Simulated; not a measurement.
Run report: TlHgSe, band-structure calculation

System: TlHgSe (P6₃/mmc, 6 atoms in the cell).
Method: DFT PBE, scalar-relativistic, plane waves, PAW, no spin polarisation.

The structure was made by a generator, so it may or may not be a known phase.

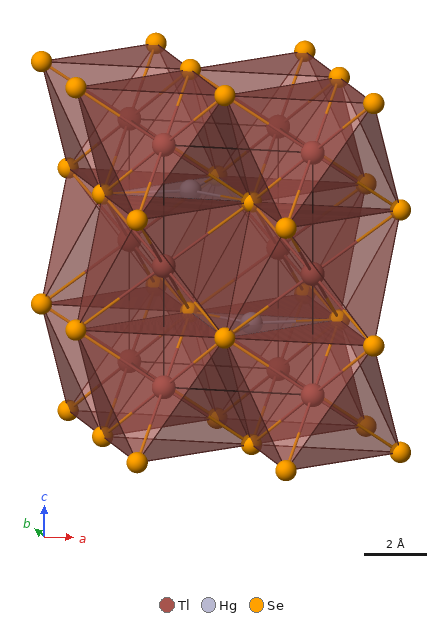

**Figure 1.** The input geometry (polyhedral view of the cell of the calculation, seen slightly off an axis; polyhedra are completed across the faces of the cell). An atom can appear more than once, as a periodic image.

Input
```yaml
crystal:
  lattice:
    - [5.0364061518, 0.0, 0.0]
    - [-2.5182030759, 4.3616556712, 0.0]
    - [0.0, 0.0, 7.951803879]
  atoms:
    - { symbol: Tl, position: [0.0, 0.0, 0.5] }
    - { symbol: Tl, position: [0.0, 0.0, 0.0] }
    - { symbol: Hg, position: [0.3333333333, 0.6666666667, 0.75] }
    - { symbol: Hg, position: [0.6666666667, 0.3333333333, 0.25] }
    - { symbol: Se, position: [0.6666666667, 0.3333333333, 0.75] }
    - { symbol: Se, position: [0.3333333333, 0.6666666667, 0.25] }
basis:
  ecutwfc: 420
kpoints:
  mp_grid: { grid: [12, 12, 6] }
  band_path:
    path:
      - [[0.0, 0.0, 0.0], [0.5, 0.0, 0.0], [0.33333333, 0.33333333, 0.0], [0.0, 0.0, 0.0], [0.0, 0.0, 0.5], [0.5, 0.0, 0.5], [0.33333333, 0.33333333, 0.5], [0.0, 0.0, 0.5]]
      - [[0.5, 0.0, 0.5], [0.5, 0.0, 0.0]]
      - [[0.33333333, 0.33333333, 0.5], [0.33333333, 0.33333333, 0.0]]
    npoints: 14
hamiltonian:
  xc: pbe
scf:
  occupations: { method: gaussian, width: 0.1 }
  n_extra_bands: 15
output:
  forces: true
  stress: true
  eigenvalues: true
  populations: true
  dos: { projected: true, de: 0.02, nscf_kmesh: { grid: [15, 15, 8] } }
  bader: true
  write_density: true
  write_potential: true
  elf: true
  volumetric_format: npy
```

Run on 1 thread of Arm Neoverse N1, 54 GiB of memory available, shared host.

Command:
```bash
dft run input.yaml --threads 1 --pin off --max-ram 2560MiB --backend cpu --events-out ev --progress --plain --runs-dir out
```

The program's output
```
scf.n_extra_bands = 15 over 49 filled bands (N_el = 98.0): the run solves 64 bands
Engine: dft, aarch64-unknown-linux-gnu
Pseudopotentials: kind: paw
Pseudopotential: Tl, paw, valence charge 13, recommended cutoff 420 eV (normal), Tl.paw
Pseudopotential: Hg, paw, valence charge 20, recommended cutoff 420 eV (normal), Hg.paw
Pseudopotential: Se, paw, valence charge 16, recommended cutoff 420 eV (normal), Se.paw
Functional definition: PBE
  parameter kappa = 0.804
  parameter beta = 0.06672455060314922
  exchange = pbe_x(kappa = kappa, mu = beta*pi^2/3)
  correlation = pbe_c(beta = beta)
Crystal: 6 atoms, lattice volume = 174.678 Å³
Basis set: ecut = 420 eV, 3429 PW (Γ), exchange–correlation on 72×72×108 points (8 copies of the dense FFT grid, shifted against one another)
Bands: 64, of which v1, the nominal top of the filled ones, is band 49 counted from 1 (48 counted from 0)
Symmetry: 24 space group operations
Space group: P63/mmc (ITA 194), of the structure as read, at distance tolerance 5.6e-5 Å
k-points: 76 of 864
Non-local potential: Tl, projectors of the file, l = 0: 2, l = 1: 2, l = 2: 2, l = 3: 1
Non-local potential: Hg, projectors of the file, l = 0: 3, l = 1: 2, l = 2: 2, l = 3: 1
Non-local potential: Se, projectors of the file, l = 0: 2, l = 1: 2, l = 2: 3, l = 3: 1
PAW form: soft (Blöchl's): semilocal exchange-correlation on the pseudo side does not see the compensation charge
PAW one-centre angular grid: Tl, 590 points (default); XC on 64 Gauss nodes
PAW one-centre angular grid: Hg, 590 points (default); XC on 64 Gauss nodes
PAW one-centre angular grid: Se, 590 points (default); XC on 64 Gauss nodes
Initial density: superposition of atomic densities (neutral atoms: chi_scale 0, normalization atom), corrected by the library's trained network
Initial wavefunctions: pseudopotential atomic-orbital guess
Functional: x = pbe(κ = 0.804, μ = 0.2195149727645171), c = pbe(β = 0.06672455060314922)
SCF iter   1: F=—  HF=-61454.189777 eV  |F-HF|=—  |Δ(HF+E_count)|=         —  Δρ=1.74e-3  dr2=9.16e-3  ethr=1.77e-3  ⟨swp⟩=6.0  Hψ=17679  notcnv=0  defer=233
preconditioner: auto → LDOS  [metal: Δε(μ)=0.013 eV  Ē_g=12.552 eV  σ=0.100 eV  W_gap=0.07  n_scr=36 (ndim 8)  ℏωp=22.1 eV  f_vac=0.012  D(μ)=2.28/eV (n_scr^D=8)  β→1.0]
SCF iter   2: F=—  HF=-61454.190875 eV  |F-HF|=—  |Δ(HF+E_count)|=   1.10e-3  Δρ=5.38e-4  dr2=3.81e-4  ethr=9.35e-6  ⟨swp⟩=2.0  Hψ=7989  notcnv=0  defer=283
preconditioner: auto → Kerker (q_TF=auto, 2.478 Å⁻¹)  [metal: Δε(μ)=0.013 eV  Ē_g=12.541 eV  σ=0.100 eV  W_gap=0.07  n_scr=36 (ndim 8)  ℏωp=22.1 eV  f_vac=0.008  D(μ)=2.28/eV (n_scr^D=8)  β→0.5]
SCF iter   3: F=—  HF=-61454.190801 eV  |F-HF|=—  |Δ(HF+E_count)|=   7.39e-5  Δρ=2.07e-4  dr2=8.02e-5  ethr=3.89e-7  ⟨swp⟩=2.0  Hψ=7410  notcnv=0  defer=283
SCF iter   4: F=—  HF=-61454.190868 eV  |F-HF|=—  |Δ(HF+E_count)|=   6.70e-5  Δρ=7.92e-5  dr2=1.06e-5  ethr=8.18e-8  ⟨swp⟩=2.0  Hψ=7409  notcnv=0  defer=283
SCF iter   5: F=—  HF=-61454.190870 eV  |F-HF|=—  |Δ(HF+E_count)|=   2.12e-6  Δρ=2.41e-5  dr2=1.54e-6  ethr=1.08e-8  ⟨swp⟩=2.0  Hψ=7406  notcnv=0  defer=283
SCF iter   6: F=—  HF=-61454.190871 eV  |F-HF|=—  |Δ(HF+E_count)|=   6.75e-7  Δρ=7.68e-6  dr2=2.17e-7  ethr=1.57e-9  ⟨swp⟩=2.0  Hψ=6646  notcnv=0  defer=283
SCF iter   7: F=-61454.190871 eV  HF=-61454.190871 eV  |F-HF|=7.71e-9  |Δ(HF+E_count)|=   2.84e-8  Δρ=2.53e-6  dr2=1.90e-8  ethr=1.02e-10  ⟨swp⟩=13.4  Hψ=32600  notcnv=0
SCF 1 converged in 7 iterations: F = -61454.190871 eV  dr2 = 1.90e-8
  greatest PAW one-centre occupation: 1.000 electrons in one spin orbital (limit 2), on the Hg atom at site 3 (counted from 0), in its partial waves of l = 0
NSCF: frozen V_eff on 129 k-points
NSCF: frozen V_eff on 135 k-points
SCF converged after 7 iterations
Free energy (F): -61454.190871 eV
Harris-Foulkes:  -61454.190871 eV  (|F-HF|=7.71e-9)
Internal energy: -61454.179436 eV  (E = F + TS)
E sigma→0 (E₀):  -61454.185154 eV
Entropy (-TS):   -0.011435 eV (-1.906 meV/atom)
Fermi energy:    9.269413 eV
--- Per-component energies (eV) ---
  E_band       = -1729.048084
  E_kinetic    = 2105.544593
  E_local      = -12965.087243  (includes V_loc(G=0)·N_el)
  E_nonlocal   = -409.648154
  E_hartree    = 5766.067403
  E_xc         = -1109.565458
  E_vxc        = -1002.844715  (∫ρ·V_xc dr)
  E_paw        = -44038.158018  (= ΣΔE_a)
  E_vpaw       = -989.147009  (= ΣTr[D̂ρ^β])
  E_aug_tail   = 0.000740  (compensation charges beyond the density's cutoff)
  E_ewald      = -10803.333299
  E_smearing   = -0.011435  (= −TS)
  E_closure    = -0.000000  (closes the sum)
  Σ components = -61454.190871   (vs F -61454.190871, Δ=0.00e0)
--- Forces (eV/Å), atoms counted from 1 ---
  atom   1  Tl     0.00000000    -0.00000000     0.00000000
  atom   2  Tl     0.00000000     0.00000000    -0.00000000
  atom   3  Hg     0.00000000    -0.00000000    -0.00000000
  atom   4  Hg    -0.00000000     0.00000000     0.00000000
  atom   5  Se     0.00000000     0.00000000     0.00000000
  atom   6  Se     0.00000000    -0.00000000    -0.00000000
  max |Σ_I F_I| component: 6.94e-18 eV/Å
--- Stress (GPa, compression-positive) ---
       -0.022633       0.000000       0.000000
        0.000000      -0.022633      -0.000000
        0.000000      -0.000000      -0.019281
  P = ⅓ Tr σ = -0.0215 GPa (-0.215 kbar)
--- Band table (eV; the first three rows and the last of 76) ---
  k-point 0: bands = ["-105.4269", "-105.4269", "-53.8894", "-53.8894", "-53.8743", "-53.8743", "-53.8743", "-53.8743", "-38.4329", "-38.4329", "-38.4329", "-38.4329", "-38.3336", "-38.3336", "-38.3336", "-38.3336", "-38.3006", "-38.3006", "-3.6654", "-3.4184", "-2.0940", "-2.0561", "-2.0561", "-2.0099", "-2.0099", "-2.0090", "-2.0090", "-1.9719", "-1.9719", "-1.9385", "2.3017", "2.3017", "2.3734", "2.3734", "2.6203", "2.6915", "2.6915", "2.6978", "2.6978", "2.8577", "3.0709", "3.2259", "6.0417", "7.4952", "7.4952", "7.5547", "7.6093", "7.6093", "8.4234", "8.5357", "10.6820", "10.6820", "11.8602", "12.5266", "12.5266", "12.8125", "13.2512", "13.2512", "15.0621", "15.1148", "16.1789", "16.1789", "17.2527", "18.0430"]
  k-point 1: bands = ["-105.4269", "-105.4269", "-53.8894", "-53.8894", "-53.8743", "-53.8743", "-53.8743", "-53.8743", "-38.4329", "-38.4329", "-38.4329", "-38.4329", "-38.3336", "-38.3336", "-38.3336", "-38.3336", "-38.3006", "-38.3006", "-3.6494", "-3.4355", "-2.0834", "-2.0512", "-2.0512", "-2.0107", "-2.0107", "-2.0084", "-2.0084", "-1.9768", "-1.9768", "-1.9487", "2.3055", "2.3055", "2.3674", "2.3674", "2.6156", "2.6934", "2.6934", "2.6986", "2.6986", "2.7859", "3.1267", "3.2261", "6.1788", "7.5053", "7.5053", "7.5601", "7.6046", "7.6046", "8.3148", "8.4598", "10.7279", "10.7279", "12.0387", "12.0951", "12.0951", "12.6299", "13.8079", "13.8079", "14.8299", "15.6960", "16.3090", "16.3090", "16.7024", "17.6385"]
  k-point 2: bands = ["-105.4269", "-105.4269", "-53.8894", "-53.8894", "-53.8743", "-53.8743", "-53.8743", "-53.8743", "-38.4329", "-38.4329", "-38.4329", "-38.4329", "-38.3336", "-38.3336", "-38.3336", "-38.3336", "-38.3006", "-38.3006", "-3.6052", "-3.4817", "-2.0548", "-2.0382", "-2.0382", "-2.0137", "-2.0137", "-2.0065", "-2.0065", "-1.9893", "-1.9893", "-1.9769", "2.3165", "2.3165", "2.3520", "2.3520", "2.6104", "2.6860", "2.6973", "2.6973", "2.7001", "2.7001", "3.1909", "3.2260", "6.5550", "7.4665", "7.5312", "7.5312", "7.5892", "7.5892", "8.1139", "8.2896", "10.8765", "10.8765", "11.5604", "11.5604", "12.4067", "12.4911", "14.4991", "14.7126", "14.7126", "15.6092", "16.6561", "16.6561", "16.7771", "16.7771"]
  k-point 75: bands = ["-105.4269", "-105.4269", "-53.8894", "-53.8894", "-53.8743", "-53.8743", "-53.8743", "-53.8743", "-38.4330", "-38.4330", "-38.4329", "-38.4329", "-38.3336", "-38.3336", "-38.3336", "-38.3336", "-38.3006", "-38.3006", "-3.3583", "-3.3583", "-2.0417", "-2.0417", "-2.0105", "-2.0105", "-2.0018", "-2.0018", "-1.9908", "-1.9908", "-1.8958", "-1.8958", "2.2819", "2.2819", "2.5421", "2.5421", "2.5658", "2.5658", "2.5736", "2.5736", "2.8366", "2.8366", "3.4954", "3.4954", "4.0417", "4.0417", "7.2836", "7.2836", "7.5759", "7.5759", "9.5774", "9.5774", "10.3690", "10.3690", "12.4274", "12.4274", "13.4180", "13.4180", "13.8739", "13.8739", "17.1878", "17.1878", "18.0445", "18.0445", "19.4400", "19.4400"]
--- Löwdin populations: 6 sites ---
  site symbol       q [e]
     0     Tl     13.2294
     1     Tl     13.2294
     2     Hg     19.1594
     3     Hg     19.1594
     4     Se     16.4691
     5     Se     16.4691
  spilling = 0.002901 (of n_electrons = 98.000000)
--- Bader charges: 6 sites ---
  site symbol  charge [e]  shift [e]
     0     Tl      0.4685     0.0000
     1     Tl      0.4685     0.0000
     2     Hg      0.0756     0.0000
     3     Hg      0.0756     0.0000
     4     Se     -0.5441     0.0000
     5     Se     -0.5441     0.0000
  estimated error of the sums over rays = 4.5e-4 e
```

File bader_charges.tsv
```
# site	symbol	x_ang	y_ang	z_ang	partial_charge_e	electrons	volume_ang3	relative_density_drop	shared_charge_e	partial_wave_shift_e
# quadrature_error_electrons = 4.5e-4
0	Tl	0.0000	0.0000	3.9759	0.46849	80.53151	29.29	-	0.46849	0.00000
1	Tl	0.0000	0.0000	0.0000	0.46850	80.53150	29.29	-	0.46850	0.00000
2	Hg	0.0000	2.9078	5.9639	0.07559	79.92441	28.01	-	0.07559	0.00000
3	Hg	2.5182	1.4539	1.9880	0.07557	79.92443	28.01	-	0.07557	0.00000
4	Se	2.5182	1.4539	5.9639	-0.54408	34.54408	30.04	-	-0.54408	0.00000
5	Se	0.0000	2.9078	1.9880	-0.54408	34.54408	30.04	-	-0.54408	0.00000
```

File populations.tsv
```
# site	symbol	l	j	q
# orbitals = lowdin
# n_electrons = 98.000000
# spilling = 0.002901
0	Tl	0_6S	-	1.932606
0	Tl	1_6P	-	1.301666
0	Tl	2_5D	-	9.995167
1	Tl	0_6S	-	1.932606
1	Tl	1_6P	-	1.301666
1	Tl	2_5D	-	9.995167
2	Hg	0_5S	-	1.986016
2	Hg	0_6S	-	1.241557
2	Hg	1_5P	-	5.996036
2	Hg	2_5D	-	9.935766
3	Hg	0_5S	-	1.986016
3	Hg	0_6S	-	1.241557
3	Hg	1_5P	-	5.996036
3	Hg	2_5D	-	9.935766
4	Se	0_4S	-	1.920954
4	Se	1_4P	-	4.548202
4	Se	2_3D	-	9.999896
5	Se	0_4S	-	1.920954
5	Se	1_4P	-	4.548202
5	Se	2_3D	-	9.999896
```

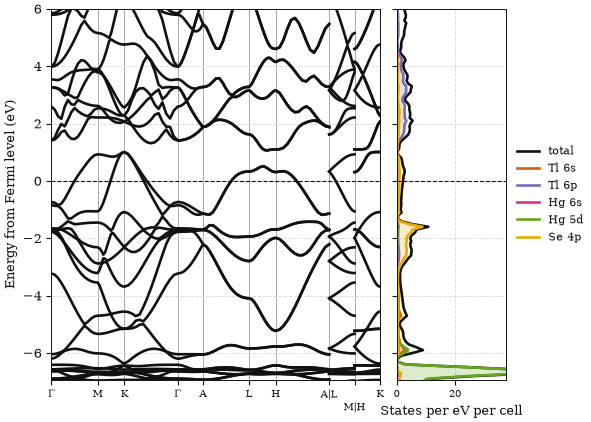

**Figure 2.** Band structure along Γ–M–K–Γ–A–L–H–A|L–M|H–K and density of states (projected on Löwdin-orthogonalised atomic shells), with energies from the Fermi level. Bands cross the Fermi level: a metal at this level of theory.

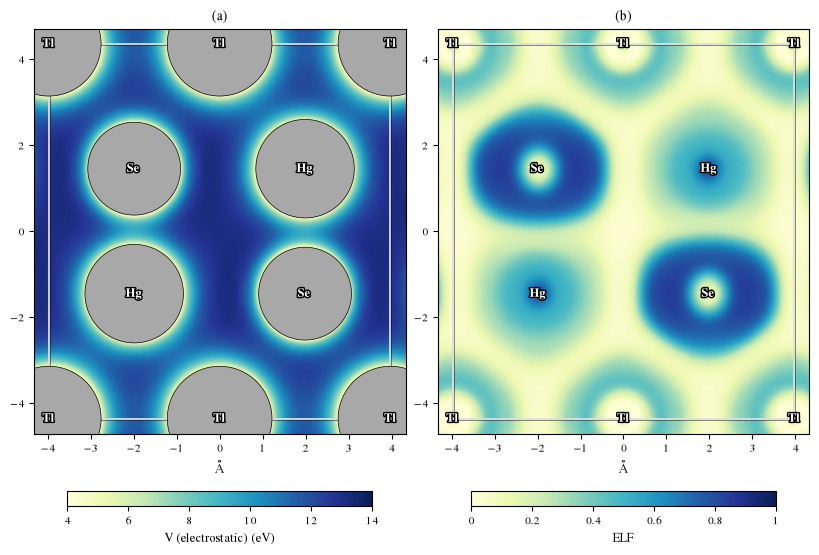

**Figure 3.** (a) electrostatic potential (local pseudopotential plus Hartree) felt by an electron; (b) electron localisation function on the (110) plane of the conventional cell. Grey discs, where drawn, cover atomic cores. Hg–Se (2.91 Å): the ELF peaks at about 0.75 in the valence shell of Se, 0.8 Å from its nucleus, and drops to about 0.20 between the two atoms (a polar contact without a shared pair, in a metal). The strong features right at Hg lie inside the PAW spheres (semicore, d or f shells) and say nothing about bonding. Outside the cores the potential energy rises away from the atoms and is highest about 1.9 Å from the nearest atoms; outside the discs it spans about 9 eV, and its zero is arbitrary. In a PAW calculation such maps are meaningful between the atoms, not at the nuclei.

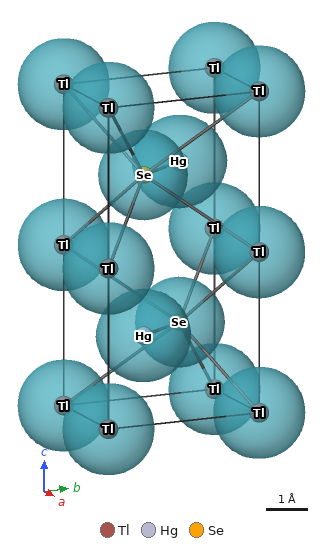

**Figure 4.** Isosurface of the valence electron density at 0.4 e/Å³ (cyan), seen slightly off an axis. Sticks mark near contacts. The outline is the cell set on symmetry axes. At this value the density breaks into separate islands; it holds about 85 % of the electrons treated as valence (semicore included). It is pinched off along the Hg–Se (2.91 Å) and Tl–Se (3.52 Å) contacts. On the grid the lowest density along these lines, outside the cores, is 0.26 e/Å³ (Hg–Se, 2.91 Å) and 0.09 e/Å³ (Tl–Se, 3.52 Å).

Key numbers

| quantity | value |
| --- | --- |
| outcome | converged |
| space group (tolerance 0.01 Å) | P6₃/mmc (194) |
| electrons treated | 98 |
| free energy | −61454.1909 eV |
| Fermi energy | 9.269 eV |
| gap on the k-point mesh | none (metallic) |
| pressure | −0.02 GPa |
| largest force (length of the vector) | under 0.001 eV/Å |
| wall time | 5.1 min |
| peak memory | 1.1 GiB |

Spin–orbit coupling is left out, which matters for Hg and Tl.
